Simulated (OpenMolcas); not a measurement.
Multiconfigurational calculation, with input and output: Cr³⁺

System: Cr³⁺, among 6 point charges of −2 e at 1.69 Å, trigonal antiprism (D3d), axial distortion 1.09, whose field is part of the energies.
Method: state-averaged CASSCF, active space 3 electrons in the shell 3d, basis ANO-RCC-VDZP, DKH2 scalar Hamiltonian, spin-orbit coupling by RASSI with atomic mean-field integrals (OpenMolcas).

**The input**
```
&GATEWAY
Coord
1

Cr 0.0 0.0 0.0
Basis=ANO-RCC-VDZP
Group=XYZ
NoMove
AngMom=0.0 0.0 0.0
AMFI
XField
3 Angstrom 0
0.000000 1.458570 0.853624 -2.000000
1.263159 -0.729285 0.853624 -2.000000
1.263159 0.729285 -0.853624 -2.000000
&SEWARD
&RASSCF
FileOrb=start.orb
Symmetry=1
Spin=4
nActEl=3 0 0
Inactive=3 6
Ras2=5 0
CIRoot=10 10 1
SDav=10
CIMx=300
Iter=120 100
PrWF=0.3
OrbListing=Nothing
MaxOrb=0
>>> COPY $Project.JobIph JOB001
&RASSCF
FileOrb=start.orb
Symmetry=1
Spin=2
nActEl=3 0 0
Inactive=3 6
Ras2=5 0
CIRoot=40 40 1
SDav=40
CIMx=300
Iter=120 100
PrWF=0.3
OrbListing=Nothing
MaxOrb=0
>>> COPY $Project.JobIph JOB002
&RASSI
NrOfJobIphs=2 10 40
1 2 3 4 5 6 7 8 9 10
1 2 3 4 5 6 7 8 9 10 11 12 13 14 15 16 17 18 19 20 21 22 23 24 25 26 27
28 29 30 31 32 33 34 35 36 37 38 39 40
IphNames
JOB001
JOB002
EJob
SpinOrbit
DIPRint=1.0
SOCoupling=1000.0
Subsets=2
Property=9
'ANGMOM' 1 'ANGMOM' 2 'ANGMOM' 3 'MLTPL  1' 1 'MLTPL  1' 2 'MLTPL  1' 3
'AMFI' 1 'AMFI' 2 'AMFI' 3
SOProperty=3
'ANGMOM' 1 'ANGMOM' 2 'ANGMOM' 3
```

The file start.orb holds starting orbitals from an earlier step. A driver script formed the levels outside the program, from RASSI's spin-orbit matrix and the active-space energies, averaged over the components of each term or state.

**Output (extracts)**
```
--- SEWARD ---
Basis set label: CR.ANO-RCC...5S4P2D1F.

      Electronic valence basis set:
      ------------------
      Associated Effective Charge  24.000000 au
      Associated Actual Charge     24.000000 au
      Nuclear Model: Point charge

      Shell  nPrim  nBasis  Cartesian Spherical Contaminant
         s      21       5        X
         p      15       4        X
         d      10       2                 X
         f       6       1                 X
                  Relativistic Douglas-Kroll-Hess integrals:
                    - DKH order of Hamiltonian: 2
                    - DKH order of Properties : 0
                  Atomic mean-field integrals
--- RASSCF ---
Wave function specifications:
      -----------------------------

      Number of closed shell electrons          18
      Number of electrons in active shells       3
      Max number of holes in RAS1 space          0
      Max nr of electrons in RAS3 space          0
      Number of inactive orbitals                9
      Number of active orbitals                  5
      Number of secondary orbitals              20
      Spin quantum number                      1.5
      State symmetry                             1
Orbital specifications:
      -----------------------

      Symmetry species                           1   2
                                                ag  au
      Frozen orbitals                            0   0
      Inactive orbitals                          3   6
      Active orbitals                            5   0
      RAS1 orbitals                              0   0
      RAS2 orbitals                              5   0
      RAS3 orbitals                              0   0
      Secondary orbitals                         7  13
      Deleted orbitals                           0   0
      Number of basis functions                 15  19
      Number of CSFs                            10
      Number of root(s) required                10
      Iter CI   SX   CI       RASSCF       Energy    max ROT     max BLB   max BLB  Level Ln srch  Step   QN
          iter iter root      energy       change     param      element    value   shift minimum  type update
 Nr of preliminary CI iterations:   1
      Total energies have been shifted. Add                -1000.00 au
        1   1    8    0   -58.81110350    0.00E+00  -1.77E-01*   4  10 2 -3.96E-01*  0.39   0.00    SX    NO
        2   1    8    0   -59.01885958   -2.08E-01* -5.75E-02    6  12 2  1.63E-01*  0.63   0.00    SX    NO
        3   1    8    0   -59.03099520   -1.21E-02*  3.03E-02    3  12 2  1.46E-02*  0.57   0.00    SX    NO
        4   1    7    0   -59.03215829   -1.16E-03* -2.04E-02    6  12 2  8.71E-03*  0.58   0.00    SX    NO
        5   1    7    0   -59.03239796   -2.40E-04* -1.71E-02    6   9 1 -3.46E-03*  0.57   1.87    LS   YES
        6   1    7    0   -59.03246412   -6.62E-05*  1.10E-02    6  12 2 -8.51E-03*  0.57   1.04    QN   YES
        7   1    7    0   -59.03251885   -5.47E-05*  3.85E-03    6  12 2 -2.28E-03*  0.57   1.22    QN   YES
        8   1    6    0   -59.03252466   -5.80E-06* -7.48E-04    6  12 2 -3.17E-04*  0.56   1.26    QN   YES
        9   1    5    0   -59.03252510   -4.40E-07* -3.98E-05    5  11 2  3.71E-05   0.56   1.06    QN   YES
       10   1    4    0   -59.03252510   -5.15E-09  -1.33E-05    6   9 2  9.77E-06   0.56   1.13    QN   YES
      Convergence after 10 iterations
       11   1    4    0   -59.03252510   -1.89E-10  -1.33E-05    6   9 2  2.41E-06   0.56   1.13    QN   YES
      Natural orbitals and occupation numbers for root  1
      sym 1:   0.998244   0.001756   1.000000   0.001756   0.998244
      Natural orbitals and occupation numbers for root  2
      sym 1:   0.500000   0.500000   1.000000   0.500000   0.500000
      Natural orbitals and occupation numbers for root  3
      sym 1:   0.654071   0.345929   0.345929   0.654071   1.000000
::    RASSCF root number  1 Total energy:  -1059.11666048
::    RASSCF root number  2 Total energy:  -1059.07606236
::    RASSCF root number  3 Total energy:  -1059.06389962
::    RASSCF root number  4 Total energy:  -1059.06389961
::    RASSCF root number  5 Total energy:  -1059.03554337
::    RASSCF root number  6 Total energy:  -1059.03554334
::    RASSCF root number  7 Total energy:  -1059.02640575
::    RASSCF root number  8 Total energy:  -1059.00398025
::    RASSCF root number  9 Total energy:  -1058.95162814
::    RASSCF root number 10 Total energy:  -1058.95162811
--- RASSCF ---
Wave function specifications:
      -----------------------------

      Number of closed shell electrons          18
      Number of electrons in active shells       3
      Max number of holes in RAS1 space          0
      Max nr of electrons in RAS3 space          0
      Number of inactive orbitals                9
      Number of active orbitals                  5
      Number of secondary orbitals              20
      Spin quantum number                      0.5
      State symmetry                             1
Orbital specifications:
      -----------------------

      Symmetry species                           1   2
                                                ag  au
      Frozen orbitals                            0   0
      Inactive orbitals                          3   6
      Active orbitals                            5   0
      RAS1 orbitals                              0   0
      RAS2 orbitals                              5   0
      RAS3 orbitals                              0   0
      Secondary orbitals                         7  13
      Deleted orbitals                           0   0
      Number of basis functions                 15  19
      Number of CSFs                            40
      Number of root(s) required                40
      Iter CI   SX   CI       RASSCF       Energy    max ROT     max BLB   max BLB  Level Ln srch  Step   QN
          iter iter root      energy       change     param      element    value   shift minimum  type update
 Nr of preliminary CI iterations:   1
      Total energies have been shifted. Add                -1000.00 au
        1   1    8    0   -58.92063974    0.00E+00   2.01E-02    8  15 1 -1.31E-02*  0.55   0.00    SX    NO
        2   1    8    0   -58.92185222   -1.21E-03* -9.12E-03    4  12 2 -1.40E-02*  0.53   0.00    SX    NO
        3   1    8    0   -58.92200572   -1.54E-04* -6.97E-03    6   9 1 -1.72E-03*  0.53   0.00    SX    NO
        4   1    7    0   -58.92203872   -3.30E-05* -4.19E-03    4  12 2 -1.58E-03*  0.53   0.00    SX    NO
        5   1    7    0   -58.92204933   -1.06E-05* -6.00E-03    6   9 1 -7.08E-04*  0.53   2.45    LS   YES
        6   1    7    0   -58.92205507   -5.74E-06* -1.28E-03    4  12 2  1.18E-03*  0.53   1.01    QN   YES
        7   1    6    0   -58.92205596   -8.93E-07* -2.39E-04    8  15 1  1.18E-04*  0.53   1.06    QN   YES
        8   1    5    0   -58.92205607   -1.04E-07* -3.69E-05    4  11 1  2.57E-05   0.53   1.25    QN   YES
        9   1    4    0   -58.92205607   -4.53E-09  -1.24E-06    4   9 2 -3.01E-06   0.53   1.01    QN   YES
      Convergence after  9 iterations
       10   1    4    0   -58.92205607   -1.32E-11  -1.24E-06    4   9 2 -8.59E-07   0.53   1.01    QN   YES
      Natural orbitals and occupation numbers for root  1
      sym 1:   0.023738   0.032756   1.643805   0.346063   0.953638
      Natural orbitals and occupation numbers for root  2
      sym 1:   0.046478   0.013073   0.960669   1.641018   0.338761
      Natural orbitals and occupation numbers for root  3
      sym 1:   0.020693   0.020693   0.991639   0.975335   0.991639
::    RASSCF root number  1 Total energy:  -1059.03545859
::    RASSCF root number  2 Total energy:  -1059.03545859
::    RASSCF root number  3 Total energy:  -1059.03265354
::    RASSCF root number  4 Total energy:  -1059.02057223
::    RASSCF root number  5 Total energy:  -1059.02057223
::    RASSCF root number  6 Total energy:  -1058.99882466
::    RASSCF root number  7 Total energy:  -1058.99882465
::    RASSCF root number  8 Total energy:  -1058.99695491
::    RASSCF root number  9 Total energy:  -1058.99366074
::    RASSCF root number 10 Total energy:  -1058.99366071
::    RASSCF root number 11 Total energy:  -1058.98633698
::    RASSCF root number 12 Total energy:  -1058.98213278
::    RASSCF root number 13 Total energy:  -1058.96818877
::    RASSCF root number 14 Total energy:  -1058.96818876
::    RASSCF root number 15 Total energy:  -1058.96521018
::    RASSCF root number 16 Total energy:  -1058.95745955
::    RASSCF root number 17 Total energy:  -1058.95745952
::    RASSCF root number 18 Total energy:  -1058.94770221
::    RASSCF root number 19 Total energy:  -1058.94332169
::    RASSCF root number 20 Total energy:  -1058.94332166
::    RASSCF root number 21 Total energy:  -1058.93899870
::    RASSCF root number 22 Total energy:  -1058.92287336
::    RASSCF root number 23 Total energy:  -1058.92287335
::    RASSCF root number 24 Total energy:  -1058.92191943
::    RASSCF root number 25 Total energy:  -1058.92191940
::    RASSCF root number 26 Total energy:  -1058.91469942
::    RASSCF root number 27 Total energy:  -1058.89051504
::    RASSCF root number 28 Total energy:  -1058.89051503
::    RASSCF root number 29 Total energy:  -1058.88968782
::    RASSCF root number 30 Total energy:  -1058.86672404
--- RASSI ---
SPIN-FREE ENERGIES:
  (Shifted by EMIN (a.u.) =      -1059.1166604788)

 SF State       Relative EMIN(au)   Rel lowest level(eV)    D:o, cm**(-1)      L_eff

     1             0.0000000000        0.0000000000              0.0000         2.9
     2             0.0405981194        1.1047311086           8910.2573         3.0
     3             0.0527608603        1.4356961478          11579.6704         2.9
     4             0.0527608644        1.4356962605          11579.6713         2.9
     5             0.0811171055        2.2073088897          17803.1468         2.8
     6             0.0811171402        2.2073098344          17803.1545         2.8
    11             0.0812018844        2.2096158407          17821.7536         3.9
    12             0.0812018899        2.2096159900          17821.7549         3.9
    13             0.0840069419        2.2859453440          18437.3926         4.2
     7             0.0902547320        2.4559563716          19808.6240         3.0
    14             0.0960882453        2.6146943575          21088.9322         3.7
    15             0.0960882453        2.6146943575          21088.9322         3.7
     8             0.1126802275        3.0661851924          24730.4514         1.1
    16             0.1178358139        3.2064758458          25861.9718         3.3
    17             0.1178358328        3.2064763590          25861.9760         3.3
    18             0.1197055718        3.2573545506          26272.3362         4.0
    19             0.1229997411        3.3469934641          26995.3228         3.9
    20             0.1229997645        3.3469941002          26995.3280         3.9
    21             0.1303234977        3.5462830340          28602.7016         4.3
    22             0.1345277024        3.6606852718          29525.4179         3.6
    23             0.1484717102        4.0401210535          32585.7739         4.4
    24             0.1484717149        4.0401211809          32585.7749         4.4
    25             0.1514503010        4.1211726367          33239.4990         4.4
    26             0.1592009278        4.3320779367          34940.5649         3.6
    27             0.1592009636        4.3320789109          34940.5728         3.6
     9             0.1650323365        4.4907586517          36220.4112         1.4
    10             0.1650323668        4.4907594759          36220.4179         1.4
    28             0.1689582658        4.5975886297          37082.0531         4.3
    29             0.1733387878        4.7167887071          38043.4666         3.7
    30             0.1733388177        4.7167895191          38043.4731         3.7
    31             0.1776617824        4.8344233831          38992.2542         2.4
    32             0.1937871186        5.2732161335          42531.3564         3.1
    33             0.1937871239        5.2732162788          42531.3576         3.1
    34             0.1947410536        5.2991740285          42740.7210         4.2
    35             0.1947410751        5.2991746133          42740.7257         4.2
    36             0.2019610575        5.4956403410          44325.3286         2.7
    37             0.2261454352        6.1537307846          49633.1860         4.2
    38             0.2261454498        6.1537311834          49633.1892         4.2
    39             0.2269726577        6.1762406548          49814.7404         3.2
    40             0.2499364352        6.8011168755          54854.7070         3.3
Eigenvalues of complex Hamiltonian:
   -----------------------------------
  (Shifted by EMIN (a.u.) =      -1059.1166604788)

 SO State       Relative EMIN(au)   Rel lowest level(eV)    D:o, cm**(-1)     J-value

     1            -0.0001081453        0.0000000000              0.0000         2.4
     2            -0.0001081453        0.0000000000              0.0000         2.4
     3            -0.0000765428        0.0008599468              6.9359         2.7
     4            -0.0000765428        0.0008599468              6.9359         2.7
     5             0.0405405053        1.1061061320           8921.3476         2.0
     6             0.0405405053        1.1061061320           8921.3476         2.0
     7             0.0405480306        1.1063109067           8922.9992         1.6
     8             0.0405480306        1.1063109067           8922.9992         1.6
     9             0.0522994854        1.4260842803          11502.1454         2.9
    10             0.0522994854        1.4260842803          11502.1454         2.9
    11             0.0525238350        1.4321891459          11551.3845         3.2
    12             0.0525238350        1.4321891459          11551.3845         3.2
    13             0.0527822805        1.4392218056          11608.1067         3.1
    14             0.0527822805        1.4392218056          11608.1067         3.1
    15             0.0530653458        1.4469244037          11670.2324         2.9
    16             0.0530653458        1.4469244037          11670.2324         2.9
    17             0.0800589092        2.1814566848          17594.6347         2.6
    18             0.0800589092        2.1814566848          17594.6347         2.6
    19             0.0802246524        2.1859667851          17631.0112         3.2
    20             0.0802246524        2.1859667851          17631.0112         3.2
    21             0.0810974769        2.2097175516          17822.5740         3.1
    22             0.0810974769        2.2097175516          17822.5740         3.1
    23             0.0811173238        2.2102576128          17826.9299         3.0
    24             0.0811173238        2.2102576128          17826.9299         3.0
    25             0.0815650719        2.2224414594          17925.1992         2.7
    26             0.0815650719        2.2224414594          17925.1992         2.7
    27             0.0819893401        2.2339863840          18018.3153         3.1
    28             0.0819893401        2.2339863840          18018.3153         3.1
    29             0.0845079471        2.3025211715          18571.0857         3.6
    30             0.0845079471        2.3025211715          18571.0857         3.6
    31             0.0902417148        2.4585449389          19829.5022         2.7
    32             0.0902417148        2.4585449389          19829.5022         2.7
    33             0.0902999862        2.4601305850          19842.2913         3.1
    34             0.0902999862        2.4601305850          19842.2913         3.1
    35             0.0960261961        2.6159486952          21099.0491         3.2
    36             0.0960261961        2.6159486952          21099.0491         3.2
    37             0.0961336743        2.6188733249          21122.6379         3.1
    38             0.0961336743        2.6188733249          21122.6379         3.1
    39             0.1125367647        3.0652241552          24722.7001         1.5
    40             0.1125367647        3.0652241552          24722.7001         1.5
    41             0.1125896614        3.0666635475          24734.3096         1.9
Weights of the five most important spin-orbit-free states for each spin-orbit state.

 SO State  Total energy (au)           Spin-free states, spin, and weights
 -------------------------------------------------------------------------------------------------------
    1        -0.000108       1 1.5  0.9980    2 1.5  0.0014    3 1.5  0.0002    4 1.5  0.0002   16 0.5  0.0001
    2        -0.000108       1 1.5  0.9980    2 1.5  0.0014    3 1.5  0.0002    4 1.5  0.0002   16 0.5  0.0001
    3        -0.000077       1 1.5  0.9988    3 1.5  0.0004    4 1.5  0.0004    2 1.5  0.0002   22 0.5  0.0001
    4        -0.000077       1 1.5  0.9988    3 1.5  0.0004    4 1.5  0.0004    2 1.5  0.0002   22 0.5  0.0001
    5         0.040541       2 1.5  0.9982    3 1.5  0.0003    4 1.5  0.0003   13 0.5  0.0002    5 1.5  0.0002
    6         0.040541       2 1.5  0.9982    3 1.5  0.0003    4 1.5  0.0003   13 0.5  0.0002    5 1.5  0.0002
    7         0.040548       2 1.5  0.9966    1 1.5  0.0014    7 1.5  0.0007   11 0.5  0.0003   12 0.5  0.0003
    8         0.040548       2 1.5  0.9966    1 1.5  0.0014    7 1.5  0.0007   11 0.5  0.0003   12 0.5  0.0003
    9         0.052299       3 1.5  0.4990    4 1.5  0.4990    7 1.5  0.0005    1 1.5  0.0004    2 1.5  0.0003
   10         0.052299       3 1.5  0.4990    4 1.5  0.4990    7 1.5  0.0005    1 1.5  0.0004    2 1.5  0.0003
   11         0.052524       3 1.5  0.4980    4 1.5  0.4979    5 1.5  0.0009    6 1.5  0.0009    7 1.5  0.0005
   12         0.052524       3 1.5  0.4980    4 1.5  0.4979    5 1.5  0.0009    6 1.5  0.0009    7 1.5  0.0005
```

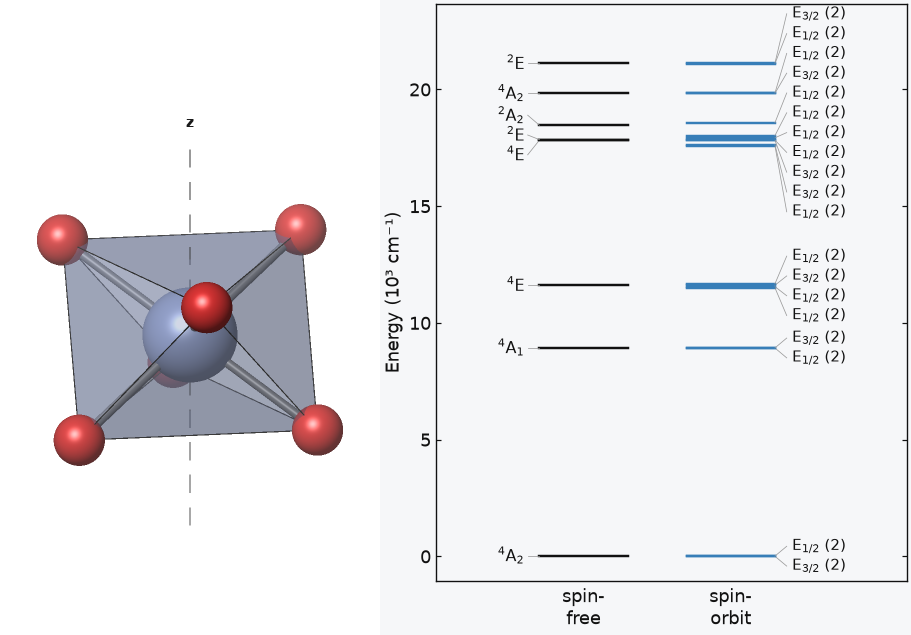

*Cr³⁺ (3d³) among 6 point charges of −2 e at 1.69 Å, arranged as: trigonal antiprism (D3d), axial distortion 1.09, with its levels. Labels give the representation in O, Td, D4 or D3 as the site allows (double group for half-integer spin) where it could be assigned and, in brackets, the degeneracy; spin-free states, where drawn, share the zero of the spin-orbit levels.*

The ground level is E₃/₂, a Kramers doublet, 100 % from states of spin multiplicity 4. Its principal g values are 0.00, 0.00 and 5.68, easy-axis. The next level lies at 6.9 cm⁻¹ (E₁/₂). The lowest spin-free state is ⁴A₂, from the free-ion F term; of the same spin there follow at 8,910 cm⁻¹ (⁴A₁), 11,600 cm⁻¹ (⁴E) and 17,800 cm⁻¹ (⁴E) above it.

**Summary**

```
                                 quantity                      value
                                  outcome                  converged
      energy of the lowest spin-free term        −1059.11666 hartree
    energy of the lowest spin-orbit level        −1059.11677 hartree
largest spread among components of a term                   0.0 cm⁻¹
                                 hardware  1 CPU thread, shared host
                                wall time                       10 s
```

**Remarks**

Without dynamic correlation the splittings between terms come out too large, often by 20 to 50 %. Limits: point charges lack covalency, field too small at true ligand charges.
